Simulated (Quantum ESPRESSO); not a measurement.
**TiAg: orders under biaxial strain**

How does biaxial strain change the magnetic state of TiAg?

Program: Quantum ESPRESSO 7.5. Level of theory: PBE; plane waves with GBRV 1.5 PBE potentials, no spin-orbit coupling. Results are calculated unless marked as measured.

### Step 1. Starting point

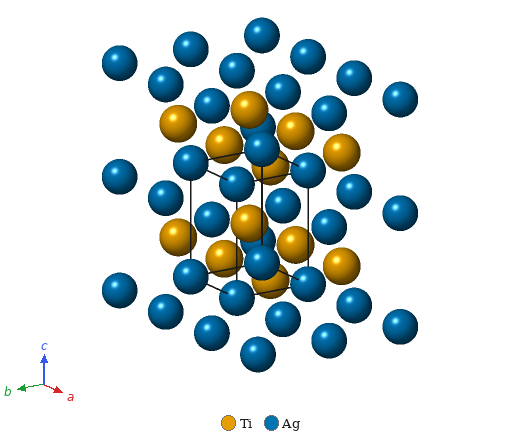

The starting structure, seen from a free direction (titanium orange, silver blue). 3×2×2 cells are drawn. Some periodic images of atoms are drawn too.

Coordinates:

```
CELL_PARAMETERS angstrom
2.90200 0.00000 0.00000
0.00000 2.90200 0.00000
0.00000 0.00000 4.07700
ATOMIC_POSITIONS crystal
Ti 0.50000 0.50000 0.50000
Ag 0.00000 0.00000 0.00000
```

The cell comes from the Crystallography Open Database.

The settings of this session are cheaper than careful work needs (see the inputs), so it shows what such settings give, not the properties of the crystal.

### Step 2. Biaxial 0.94, ferro +

Lengths in the Cartesian xy plane scale by the factor; z is kept. Atoms keep their fractional places. Seeded atoms are those given a starting moment.

ASE passes magmoms on as starting_magnetization. pw.x reads values of 1 or more as Bohr magnetons; where all are smaller, it reads them as fractions of the valence charge.

Contents of pw.py:

```python
from ase import Atoms
from ase.calculators.espresso import Espresso, EspressoProfile

atoms = Atoms(['Ti', 'Ag'],
    cell=[[2.72788, 0.0, 0.0],
         [0.0, 2.72788, 0.0],
         [0.0, 0.0, 4.077]],
    scaled_positions=[[0.5, 0.5, 0.5],
         [0.0, 0.0, 0.0]],
    pbc=True,
    magmoms=[1.0, 0.0])
input_data = {
    'control': {'calculation': 'scf', 'prefix': 'pwscf', 'outdir': './tmp', 'disk_io': 'nowf', 'tprnfor': True, 'tstress': True},
    'system': {'ecutwfc': 40.0, 'ecutrho': 280.0, 'nbnd': 23, 'occupations': 'smearing', 'smearing': 'fd', 'degauss': 0.00999582, 'nspin': 2},
    'electrons': {'conv_thr': 2e-06, 'electron_maxstep': 150, 'mixing_beta': 0.3},
}
atoms.calc = Espresso(
    profile=EspressoProfile(command='mpirun -n 4 pw.x -nk 4', pseudo_dir='pseudo'),
    pseudopotentials={'Ti': 'ti_pbe_v1.4.uspp.F.UPF', 'Ag': 'ag_pbe_v1.4.uspp.F.UPF'},
    input_data=input_data,
    kpts=(10, 10, 10),
    koffset=(0, 0, 0))
atoms.get_potential_energy()
energy = atoms.calc.results['free_energy']
print(f'free energy: {energy:.6f} eV')
print('site moments (muB):', atoms.get_magnetic_moments().round(3))
```

On the command line:

```
OMP_NUM_THREADS=1 python3 pw.py > pw.log
```

The program printed:

```text
free energy: -5644.322311 eV
site moments (muB): [0.036 0.001]

--- espresso.pwo ---
Program PWSCF v.7.5 starts

Warning: card &CELL ignored
Warning: card &FCP ignored
Warning: card &RISM ignored

     Message from routine setup:
     using ibrav=0 with symmetry is DISCOURAGED, use correct ibrav instead

     K-points division:     npool     =       4
     Subspace diagonalization in iterative solution of the eigenvalue problem:

     bravais-lattice index     =            0
     lattice parameter (alat)  =       5.1549  a.u.
     unit-cell volume          =     204.7330 (a.u.)^3
     number of atoms/cell      =            2
     number of atomic types    =            2
     number of electrons       =        31.00
     number of Kohn-Sham states=           23
     kinetic-energy cutoff     =      40.0000  Ry
     charge density cutoff     =     280.0000  Ry
     scf convergence threshold =      2.0E-06
     mixing beta               =       0.3000
     number of iterations used =            8  plain     mixing
     Exchange-correlation=  SLA  PW   PBX  PBC
                           (   1   4   3   4   0   0   0)

     celldm(1)=   5.154946  celldm(2)=   0.000000  celldm(3)=   0.000000
     celldm(4)=   0.000000  celldm(5)=   0.000000  celldm(6)=   0.000000

     crystal axes: (cart. coord. in units of alat)
               a(1) = (   1.000000   0.000000   0.000000 )
               a(2) = (   0.000000   1.000000   0.000000 )
               a(3) = (   0.000000   0.000000   1.494567 )

     reciprocal axes: (cart. coord. in units 2 pi/alat)
               b(1) = (  1.000000  0.000000  0.000000 )
               b(2) = (  0.000000  1.000000  0.000000 )
               b(3) = (  0.000000  0.000000  0.669090 )

     PseudoPot. # 1 for Ti read from file:
     ti_pbe_v1.4.uspp.F.UPF
     Pseudo is Ultrasoft + core correction, Zval = 12.0

     PseudoPot. # 2 for Ag read from file:
     ag_pbe_v1.4.uspp.F.UPF
     Pseudo is Ultrasoft + core correction, Zval = 19.0

     atomic species   valence    mass     pseudopotential
     Ti               12.00    47.86700     Ti( 1.00)
     Ag               19.00   107.86820     Ag( 1.00)

     Starting magnetic structure
     atomic species   magnetization
     Ti              0.083
     Ag              0.000

     16 Sym. Ops., with inversion, found

   Cartesian axes

     site n.     atom                  positions (alat units)
         1        Ti     tau(   1) = (   0.5000000   0.5000000   0.7472836  )
         2        Ag     tau(   2) = (   0.0000000   0.0000000   0.0000000  )

     number of k points=   126  Fermi-Dirac smearing, width (Ry)=  0.0100

     Number of k-points >= 100: set verbosity='high' to print them.

     Dense  grid:    16177 G-vectors     FFT dimensions: (  27,  27,  45)

     Smooth grid:     7003 G-vectors     FFT dimensions: (  24,  24,  32)

     Check: negative core charge=   -0.000005
     Generating pointlists ...
     new r_m :   0.4125 (alat units)  2.1264 (a.u.) for type    1
     new r_m :   0.4125 (alat units)  2.1264 (a.u.) for type    2

     Initial potential from superposition of free atoms

     starting charge      29.4999, renormalised to      31.0000
     Starting wfcs are   23 randomized atomic wfcs

     Self-consistent Calculation

     iteration #  1     ecut=    40.00 Ry     beta= 0.30
     Davidson diagonalization with overlap
     ethr =  1.00E-02,  avg # of iterations =  4.2

     total energy              =    -398.34735200 Ry
     estimated scf accuracy    <      41.45564737 Ry

     total magnetization       =     0.26 Bohr mag/cell
     absolute magnetization    =     0.34 Bohr mag/cell

     iteration #  2     ecut=    40.00 Ry     beta= 0.30
     Davidson diagonalization with overlap
     ethr =  1.00E-02,  avg # of iterations =  3.2

     total energy              =    -415.83894424 Ry
     estimated scf accuracy    <      15.89737934 Ry

     total magnetization       =     0.05 Bohr mag/cell
     absolute magnetization    =     0.06 Bohr mag/cell

     [... further iterations left out ...]

     iteration # 13     ecut=    40.00 Ry     beta= 0.30
     Davidson diagonalization with overlap
     ethr =  3.78E-07,  avg # of iterations =  2.0

     total energy              =    -414.85003963 Ry
     estimated scf accuracy    <       0.00000574 Ry

     total magnetization       =     0.08 Bohr mag/cell
     absolute magnetization    =     0.08 Bohr mag/cell

     iteration # 14     ecut=    40.00 Ry     beta= 0.30
     Davidson diagonalization with overlap
     ethr =  1.85E-08,  avg # of iterations =  2.1

     Magnetic moment per site  (integrated on atomic sphere of radius R)
     atom   1 (R=0.413)  charge= 10.3188  magn=  0.0362
     atom   2 (R=0.413)  charge= 17.4968  magn=  0.0014

     End of self-consistent calculation

     Number of k-points >= 100: set verbosity='high' to print the bands.

     the Fermi energy is    18.1831 ev

!    total energy              =    -414.85007442 Ry
     estimated scf accuracy    <       0.00000125 Ry
     smearing contrib. (-TS)   =      -0.00963576 Ry
     internal energy E=F+TS    =    -414.84043866 Ry

     The total energy is F=E-TS. E is the sum of the following terms:
     one-electron contribution =    -159.56289727 Ry
     hartree contribution      =      95.58793260 Ry
     xc contribution           =     -47.14561049 Ry
     ewald contribution        =    -303.71986350 Ry

     total magnetization       =     0.05 Bohr mag/cell
     absolute magnetization    =     0.05 Bohr mag/cell

     convergence has been achieved in  14 iterations

     Forces acting on atoms (cartesian axes, Ry/au):

     atom    1 type  1   force =     0.00000000    0.00000000    0.00000000
     atom    2 type  2   force =     0.00000000    0.00000000    0.00000000

     Total force =     0.000000     Total SCF correction =     0.000000

     Computing stress (Cartesian axis) and pressure

          total   stress  (Ry/bohr**3)                   (kbar)     P=      175.32
   0.00115345   0.00000000   0.00000000          169.68        0.00        0.00
   0.00000000   0.00115345   0.00000000            0.00      169.68        0.00
   0.00000000   0.00000000   0.00126858            0.00        0.00      186.61

=------------------------------------------------------------------------------=
   JOB DONE.
=------------------------------------------------------------------------------=
```

Elapsed: 23 s, on 4 MPI ranks of Arm Neoverse V2, shared host; peak memory 0.4 GiB; 91 s of CPU time.

Spin moment in the atom's sphere by atom:

```csv
atom,spin moment in the atom's sphere (μB)
Ti1,0.0362
Ag2,0.0014
```

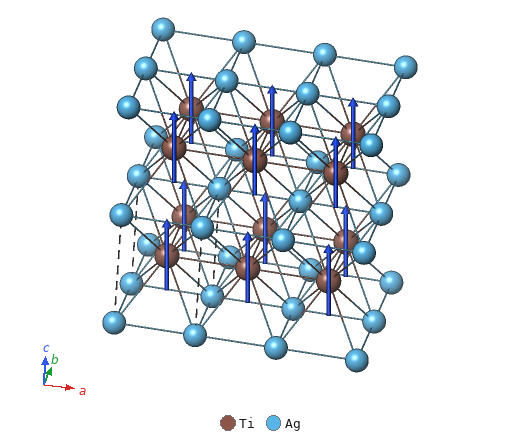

Spin moment in the atom's sphere as arrows, the longest 0.0362 μB. Up and down stand for the sign. Arrows give size and sign along the axis of quantisation, drawn up and down the page. 3×2×2 cells are drawn. Some periodic images of atoms are drawn too.

Read from the output:

```
smearing term TS       : 0.1311 eV
pressure               : 17.53 GPa
magnetization          : 0.048 μB
absolute magnetization : 0.048 μB
final state            : non-magnetic
```

### Step 3. Biaxial 0.94, antiferro q=(0,0,1/2) +-

The wavevector q is in fractions of the reciprocal vectors of the crystal's primitive cell, as the cells of these inputs are built from it; moments change sign between cells as cos(2π q·R).

Contents of pw.py:

```python
from ase import Atoms
from ase.calculators.espresso import Espresso, EspressoProfile

atoms = Atoms(['Ti', 'Ti', 'Ag', 'Ag'],
    cell=[[2.72788, 0.0, 0.0],
         [0.0, 2.72788, 0.0],
         [0.0, 0.0, 8.154]],
    scaled_positions=[[0.5, 0.5, 0.25],
         [0.5, 0.5, 0.75],
         [0.0, 0.0, 0.0],
         [0.0, 0.0, 0.5]],
    pbc=True,
    magmoms=[1.0, -1.0, 0.0, 0.0])
input_data = {
    'control': {'calculation': 'scf', 'prefix': 'pwscf', 'outdir': './tmp', 'disk_io': 'nowf', 'tprnfor': True, 'tstress': True},
    'system': {'ecutwfc': 40.0, 'ecutrho': 280.0, 'nbnd': 41, 'occupations': 'smearing', 'smearing': 'fd', 'degauss': 0.00999582, 'nspin': 2},
    'electrons': {'conv_thr': 4e-06, 'electron_maxstep': 150, 'mixing_beta': 0.3},
}
atoms.calc = Espresso(
    profile=EspressoProfile(command='mpirun -n 4 pw.x -nk 4', pseudo_dir='pseudo'),
    pseudopotentials={'Ti': 'ti_pbe_v1.4.uspp.F.UPF', 'Ag': 'ag_pbe_v1.4.uspp.F.UPF'},
    input_data=input_data,
    kpts=(10, 10, 5),
    koffset=(0, 0, 0))
atoms.get_potential_energy()
energy = atoms.calc.results['free_energy']
print(f'free energy: {energy:.6f} eV')
print('site moments (muB):', atoms.get_magnetic_moments().round(3))
```

Contents of espresso.pwi:

```
&CONTROL
   calculation      = 'scf'
   tstress          = .true.
   tprnfor          = .true.
   outdir           = './tmp'
   prefix           = 'pwscf'
   disk_io          = 'nowf'
   pseudo_dir       = 'pseudo'
/
&SYSTEM
   nbnd             = 41
   ecutwfc          = 40.0
   ecutrho          = 280.0
   occupations      = 'smearing'
   degauss          = 0.00999582
   smearing         = 'fd'
   nspin            = 2
   starting_magnetization(1) = 1.0
   starting_magnetization(2) = -1.0
   starting_magnetization(3) = 0.0
   ntyp             = 3
   nat              = 4
   ibrav            = 0
/
&ELECTRONS
   electron_maxstep = 150
   conv_thr         = 4e-06
   mixing_beta      = 0.3
/
&IONS
/
&CELL
/
&FCP
/
&RISM
/
ATOMIC_SPECIES
Ti  47.867 ti_pbe_v1.4.uspp.F.UPF
Ti1 47.867 ti_pbe_v1.4.uspp.F.UPF
Ag  107.8682 ag_pbe_v1.4.uspp.F.UPF

K_POINTS automatic
10 10 5  0 0 0

CELL_PARAMETERS angstrom
2.72788000000000 0.00000000000000 0.00000000000000
0.00000000000000 2.72788000000000 0.00000000000000
0.00000000000000 0.00000000000000 8.15400000000000

ATOMIC_POSITIONS angstrom
Ti  1.3639400000 1.3639400000 2.0385000000  
Ti1 1.3639400000 1.3639400000 6.1155000000  
Ag  0.0000000000 0.0000000000 0.0000000000  
Ag  0.0000000000 0.0000000000 4.0770000000
```

On the command line:

```
OMP_NUM_THREADS=1 python3 pw.py > pw.log
```

The program printed:

```text
     [... lines left out ...]
free energy: -11288.644783 eV
site moments (muB): [ 0.028 -0.028  0.     0.   ]
--- espresso.pwo ---
Program PWSCF v.7.5 starts
     [... lines left out ...]
     number of atoms/cell      =            4
     [... lines left out ...]
     number of electrons       =        62.00
     number of Kohn-Sham states=           41
     kinetic-energy cutoff     =      40.0000  Ry
     charge density cutoff     =     280.0000  Ry
     scf convergence threshold =      4.0E-06
     [... lines left out ...]
     16 Sym. Ops., with inversion, found ( 8 have fractional translation)
     [... lines left out ...]
     number of k points=    63  Fermi-Dirac smearing, width (Ry)=  0.0100
     [... lines left out ...]
     iteration # 16     ecut=    40.00 Ry     beta= 0.30
     [... lines left out ...]
     Magnetic moment per site  (integrated on atomic sphere of radius R)
     atom   1 (R=0.413)  charge= 10.3193  magn=  0.0280
     atom   2 (R=0.413)  charge= 10.3191  magn= -0.0280
     atom   3 (R=0.413)  charge= 17.4964  magn=  0.0000
     atom   4 (R=0.413)  charge= 17.4964  magn=  0.0000
     [... lines left out ...]
     the Fermi energy is    18.1831 ev
!    total energy              =    -829.70016067 Ry
     estimated scf accuracy    <       0.00000089 Ry
     smearing contrib. (-TS)   =      -0.01926837 Ry
     [... lines left out ...]
     total magnetization       =    -0.00 Bohr mag/cell
     absolute magnetization    =     0.07 Bohr mag/cell
     convergence has been achieved in  16 iterations
     [... lines left out ...]
     Total force =     0.000189     Total SCF correction =     0.000653
     [... lines left out ...]
          total   stress  (Ry/bohr**3)                   (kbar)     P=      174.04
     [... lines left out ...]
```

Elapsed: 55 s, on 4 MPI ranks; peak memory 0.57 GiB.

Spin moment in the atom's sphere by atom:

```csv
atom,spin moment in the atom's sphere (μB)
Ti1,0.0280
Ti2,-0.0280
Ag3,0.0000
Ag4,0.0000
```

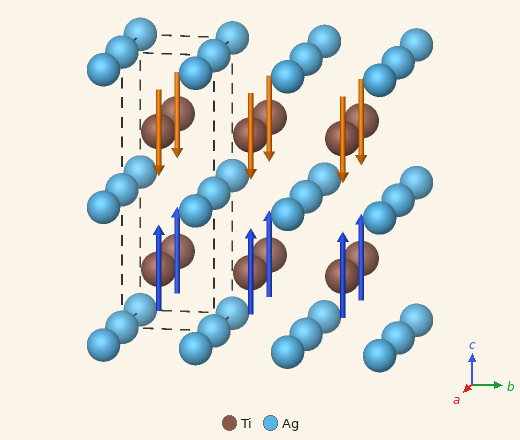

Spin moment in the atom's sphere as arrows, the longest 0.028 μB. Up and down stand for the sign. Arrows give size and sign along the axis of quantisation, drawn up and down the page. The two directions have two colours. 2×3×1 cells are drawn. Some periodic images of atoms are drawn too.

Numbers from this step:

```yaml
smearing_term_ts: 0.2622 eV
pressure: 17.40 GPa
magnetization: 0 μB
absolute_magnetization: 0.073 μB
final_state: non-magnetic
```

### Step 4. Biaxial 0.94, no spin polarisation

Contents of pw.py:

```python
from ase import Atoms
from ase.calculators.espresso import Espresso, EspressoProfile

atoms = Atoms(['Ti', 'Ag'],
    cell=[[2.72788, 0.0, 0.0],
         [0.0, 2.72788, 0.0],
         [0.0, 0.0, 4.077]],
    scaled_positions=[[0.5, 0.5, 0.5],
         [0.0, 0.0, 0.0]],
    pbc=True)
input_data = {
    'control': {'calculation': 'scf', 'prefix': 'pwscf', 'outdir': './tmp', 'disk_io': 'nowf', 'tprnfor': True, 'tstress': True},
    'system': {'ecutwfc': 40.0, 'ecutrho': 280.0, 'nbnd': 23, 'occupations': 'smearing', 'smearing': 'fd', 'degauss': 0.00999582},
    'electrons': {'conv_thr': 2e-06, 'electron_maxstep': 150, 'mixing_beta': 0.3},
}
atoms.calc = Espresso(
    profile=EspressoProfile(command='mpirun -n 4 pw.x -nk 4', pseudo_dir='pseudo'),
    pseudopotentials={'Ti': 'ti_pbe_v1.4.uspp.F.UPF', 'Ag': 'ag_pbe_v1.4.uspp.F.UPF'},
    input_data=input_data,
    kpts=(10, 10, 10),
    koffset=(0, 0, 0))
atoms.get_potential_energy()
energy = atoms.calc.results['free_energy']
print(f'free energy: {energy:.6f} eV')
```

On the command line:

```
OMP_NUM_THREADS=1 python3 pw.py > pw.log
```

The program printed:

```text
     [... lines left out ...]
free energy: -5644.322489 eV
--- espresso.pwo ---
Program PWSCF v.7.5 starts
     [... lines left out ...]
     number of atoms/cell      =            2
     [... lines left out ...]
     number of electrons       =        31.00
     number of Kohn-Sham states=           23
     kinetic-energy cutoff     =      40.0000  Ry
     charge density cutoff     =     280.0000  Ry
     scf convergence threshold =      2.0E-06
     [... lines left out ...]
     16 Sym. Ops., with inversion, found
     [... lines left out ...]
     number of k points=   126  Fermi-Dirac smearing, width (Ry)=  0.0100
     [... lines left out ...]
     iteration # 12     ecut=    40.00 Ry     beta= 0.30
     [... lines left out ...]
     the Fermi energy is    18.1811 ev
!    total energy              =    -414.85008751 Ry
     estimated scf accuracy    <       0.00000127 Ry
     smearing contrib. (-TS)   =      -0.00963608 Ry
     [... lines left out ...]
     convergence has been achieved in  12 iterations
     [... lines left out ...]
     Total force =     0.000000     Total SCF correction =     0.000000
     [... lines left out ...]
          total   stress  (Ry/bohr**3)                   (kbar)     P=      173.30
     [... lines left out ...]
```

Run time: 11 s. Hardware: 4 MPI ranks; peak memory 0.35 GiB; 43 s of CPU time.

Read from the output:

```
smearing term TS : 0.1311 eV
pressure         : 17.33 GPa
final state      : non-magnetic (no spin polarisation)
```

(Part 1 of 2 ends here.)

[Logs and program files are shortened in this print: banners, set-up blocks, solver, clock and traceback lines can be left out without a mark of their own.]

[Logs are printed without paths, hosts, clocks, repeated set-up lines and the standing remarks that a program may print on its own settings, such as how far it seeks lower states.]

[Hosts, paths, dates, database ids (printed as entryN), source tags and the programs' standing remarks are cut or masked in the printed files.]

[Where a cell is said to come from a database of computed structures, the database is the Materials Project.]
